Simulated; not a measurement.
**Energy of RbAu along an even scaling of the cell**

System: RbAu (Pm-3m, 2 atoms in the cell).
Method: DFT, PBEsol, all-electron PAW with datasets made for the crystal, scalar-relativistic, no spin polarisation.

The 8 runs differ only in the geometry, by an even scaling of the cell at fixed fractional positions. The structure derives from an entry of the Crystallography Open Database.

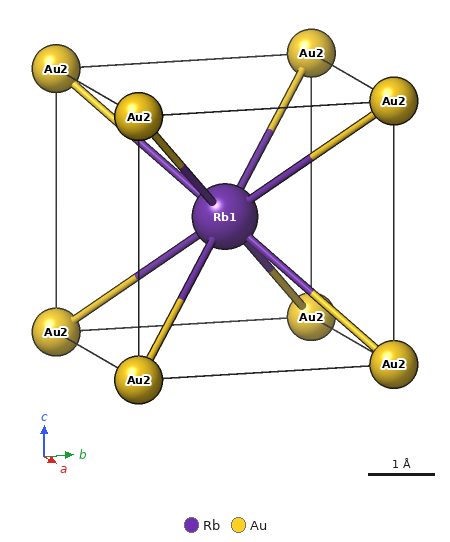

Figure 1. The structure of run 5 (ball-and-stick view of the cell of the calculation, seen slightly off an axis; atoms are numbered from 1 in the order of the input).

**Input of run 5**
```yaml
crystal:
  lattice:
    - [4.111614718, 0.0, 0.0]
    - [0.0, 4.111614718, 0.0]
    - [0.0, 0.0, 4.111614718]
  atoms:
    - { symbol: Rb, position: [0.5, 0.5, 0.5] }
    - { symbol: Au, position: [0.0, 0.0, 0.0] }
kpoints:
  mp_grid: { grid: [9, 9, 9] }
scf:
  occupations: { method: fermi_dirac, width: 0.05 }
hamiltonian:
  xc: pbesol
  pseudopotentials: { kind: all_electron, datasets: crystal }
output:
  forces: true
  stress: true
  eigenvalues: true
  efg: { contact_densities: true }
```

Command:
```bash
dft run input.yaml --threads 1 --pin off --max-ram 3072MiB --backend cpu --events-out ev --progress --plain --runs-dir out
```

Lattice vectors (Å) and fractional positions of run 5:
```
   4.111615    0.000000    0.000000
   0.000000    4.111615    0.000000
   0.000000    0.000000    4.111615
Rb  0.500000  0.500000  0.500000
Au  0.000000  0.000000  0.000000
```

Run 6 differs from it as follows:
```diff
-    - [4.111614718, 0.0, 0.0]
-    - [0.0, 4.111614718, 0.0]
-    - [0.0, 0.0, 4.111614718]
+    - [4.1251398638, 0.0, 0.0]
+    - [0.0, 4.1251398638, 0.0]
+    - [0.0, 0.0, 4.1251398638]
```

**Results, with one run withheld**

```csv
run,volume per atom (Å³),"free energy per atom, from the lowest run given (meV)",pressure (GPa)
1,32.345,0.00,0.11
2,33.034,0.28,−0.23
3,33.722,1.91,−0.52
4,34.066,3.18,−0.66
5,34.754,6.54,−0.90
6,35.098,?,?
7,35.786,13.38,−1.21
8,36.475,18.98,−1.39
```

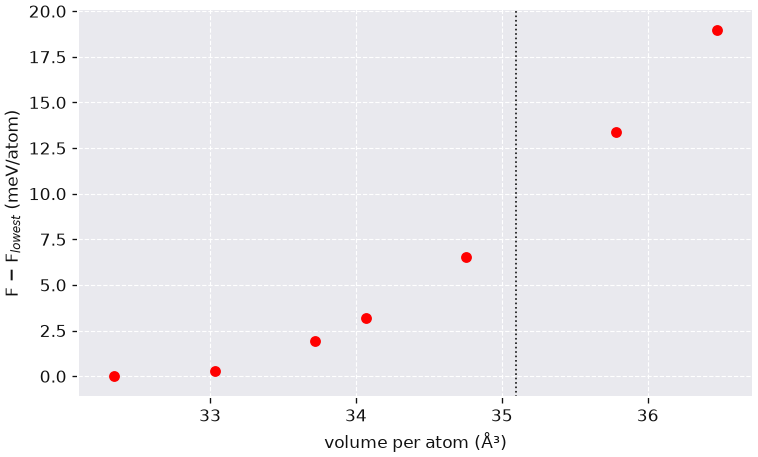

Figure 2. Free energy per atom of the runs given; the dotted line marks run 6.

Estimate the energy of run 6 from the others.

A cubic polynomial in V^(−2/3) (the Birch–Murnaghan form), fitted to the 7 runs given, misses them by under 0.01 meV per atom. With x = V^(−2/3) − 0.09479 Å⁻², it reads F = 4.0459 − 2476.6 x + 3.6589e+05 x² + 2.049e+06 x³ (meV per atom). At run 6 it gives 8.59 meV per atom, and the run itself gives 8.59. The slope of the fit gives a pressure −dF/dV of −1.01 GPa there, and the run prints −1.01 GPa. The fit has its minimum at 32.554 Å³ per atom, where V d²F/dV² gives 16.3 GPa: the bulk modulus at this level, since symmetry fixes the shape and the positions.

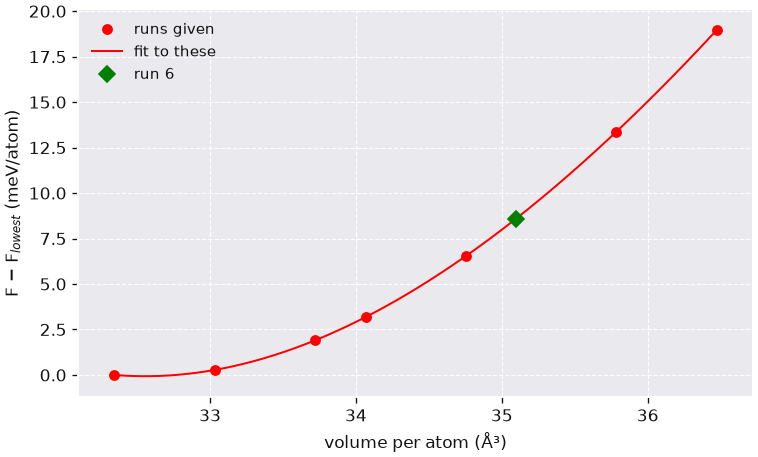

Figure 3. The fit and the withheld run.

**Output, shortened to warnings, some set-up lines, iterations and results (run 6)**
```
Basis set: ecut = 240 eV, 619 PW (Γ), exchange–correlation on 48×48×48 points (8 copies of the dense FFT grid, shifted against one another)
Symmetry: 48 space group operations
k-points: 35 of 729
Initial density: superposition of atomic densities (neutral atoms: chi_scale 0, normalization atom)
[...]
SCF iter   1: F=—  HF=-598155.271762 eV  |F-HF|=—  |Δ(HF+E_count)|=         —  Δρ=2.90e-2  dr2=5.45e-1  ethr=2.85e-3  ⟨swp⟩=3.7  Hψ=2745  notcnv=0
SCF iter   2: F=—  HF=-598155.187096 eV  |F-HF|=—  |Δ(HF+E_count)|=   8.47e-2  Δρ=1.33e-2  dr2=1.32e-1  ethr=2.72e-3  ⟨swp⟩=2.1  Hψ=985  notcnv=0  defer=1
SCF iter   3: F=—  HF=-598155.139312 eV  |F-HF|=—  |Δ(HF+E_count)|=   4.78e-2  Δρ=2.62e-3  dr2=1.00e-2  ethr=4.91e-5  ⟨swp⟩=2.1  Hψ=2168  notcnv=0
SCF iter   4: F=—  HF=-598155.137899 eV  |F-HF|=—  |Δ(HF+E_count)|=   1.41e-3  Δρ=1.41e-3  dr2=3.36e-3  ethr=4.91e-5  ⟨swp⟩=2.6  Hψ=904  notcnv=0
SCF iter   5: F=—  HF=-598155.137830 eV  |F-HF|=—  |Δ(HF+E_count)|=   6.88e-5  Δρ=8.82e-4  dr2=7.21e-4  ethr=1.68e-5  ⟨swp⟩=3.0  Hψ=1199  notcnv=0
SCF iter   6: F=—  HF=-598155.137819 eV  |F-HF|=—  |Δ(HF+E_count)|=   1.04e-5  Δρ=2.63e-4  dr2=6.25e-5  ethr=3.60e-6  ⟨swp⟩=2.9  Hψ=955  notcnv=0
SCF iter   7: F=—  HF=-598155.137827 eV  |F-HF|=—  |Δ(HF+E_count)|=   7.37e-6  Δρ=1.03e-4  dr2=9.02e-6  ethr=3.12e-7  ⟨swp⟩=3.0  Hψ=887  notcnv=0
SCF iter   8: F=—  HF=-598155.137828 eV  |F-HF|=—  |Δ(HF+E_count)|=   1.03e-6  Δρ=1.84e-5  dr2=3.64e-7  ethr=4.51e-8  ⟨swp⟩=3.0  Hψ=1043  notcnv=0
SCF iter   9: F=-598155.137828 eV  HF=-598155.137828 eV  |F-HF|=1.36e-8  |Δ(HF+E_count)|=   1.33e-7  Δρ=4.72e-6  dr2=1.83e-8  ethr=1.82e-9  ⟨swp⟩=3.0  Hψ=941  notcnv=0
SCF 1 converged in 9 iterations: F = -598155.137828 eV  dr2 = 1.83e-8
  Residual-converged pass: ⟨swp⟩=4.0  Hψ=1299  notcnv=0  max |occ|·‖R‖ = 5.2e-6 eV (tolerance 5.3e-6 eV)  dr2=1.80e-8  dr2_onsite=1.01e-8  max |Δocc| = 6.2e-9
SCF converged after 9 iterations
Free energy (F): -598155.137828 eV
Harris-Foulkes:  -598155.137828 eV  (|F-HF|=1.36e-8)
Internal energy: -598155.137820 eV  (E = F + TS)
E sigma→0 (E₀):  -598155.137824 eV
Entropy (-TS):   -0.000008 eV (-0.004 meV/atom)
Past the cutoff: the bands carry plane waves up to 1.75 times it, of which those up to 1.5 times it add -0.000649 eV an atom, each by itself; the spheres take 0.000596 eV an atom off the energy for waves past 1.75 times it
By the cutoff:   a pressure is off by up to 0.007 GPa (1.2 times the spheres' own share and the shells' term, over an atom's volume, and 0.004 GPa: a bound that held against runs at twice the plane waves)
Past the cutoffs: a stress includes 0.0016 GPa for waves and charges beyond them, in addition to the slope of what the spheres take
In the spheres:  the bands' charges fall short by 9.4e-7 e at most (sound up to 1e-3), those of shells solved beside the bands by 3.9e-7 e (sound up to 5e-4)
Fermi energy:    8.818062 eV
--- Per-component energies (eV) ---
  E_band       = 25.393940
  E_kinetic    = 324.025162
  E_local      = -3062.536005  (includes V_loc(G=0)·N_el)
  E_nonlocal   = 295.978420
  E_hartree    = 1456.435019
  E_xc         = -161.984718
  E_vxc        = -203.882920  (∫ρ·V_xc dr)
  E_paw        = -601676.036731  (= ΣΔE_a)
  E_vpaw       = -7577.540787  (= ΣTr[D̂ρ^β])
  E_ewald      = -2667.505122
  E_smearing   = -0.000008  (= −TS)
  E_closure    = 7336.486154  (closes the sum)
  Σ components = -598155.137828   (vs F -598155.137828, Δ=0.00e0)
  The terms above E_closure are by the made datasets' own strengths, without shells solved beside the bands.
--- Forces (eV/Å), atoms counted from 1 ---
  atom   1  Rb     0.00000000     0.00000000     0.00000000
  atom   2  Au    -0.00000000    -0.00000000    -0.00000000
  max |Σ_I F_I| component: 8.78e-30 eV/Å
--- Stress (GPa, compression-positive) ---
       -1.011872       0.000000       0.000000
        0.000000      -1.011872       0.000000
        0.000000       0.000000      -1.011872
  P = ⅓ Tr σ = -1.0119 GPa (-10.119 kbar)
  It holds what live shells' own plane waves past their cutoff add
--- PAW observables at the nuclei: V_zz in 10²¹ V/m², potentials from the cell's mean, atoms counted from 1 ---
  atom   1  Rb V_zz =    +0.000000   η = 0.0000   by run symmetry: forbidden
            electrostatic potential = -5305.032859 V   contact ρ = 361414.619197 e/Å³
  atom   2  Au V_zz =    -0.000000   η = 0.0000   by run symmetry: forbidden
[...]
```

The program warns: the field gradients leave out spin–orbit coupling. Spin–orbit coupling is left out, which matters for Au.

Timing: 8 timed runs behind this (inputs of 2 atoms) took 6.4 to 6.9 s of wall time each (median 6.6 s), on one thread of Arm Neoverse V2. The hosts were shared, and the program was a development build.
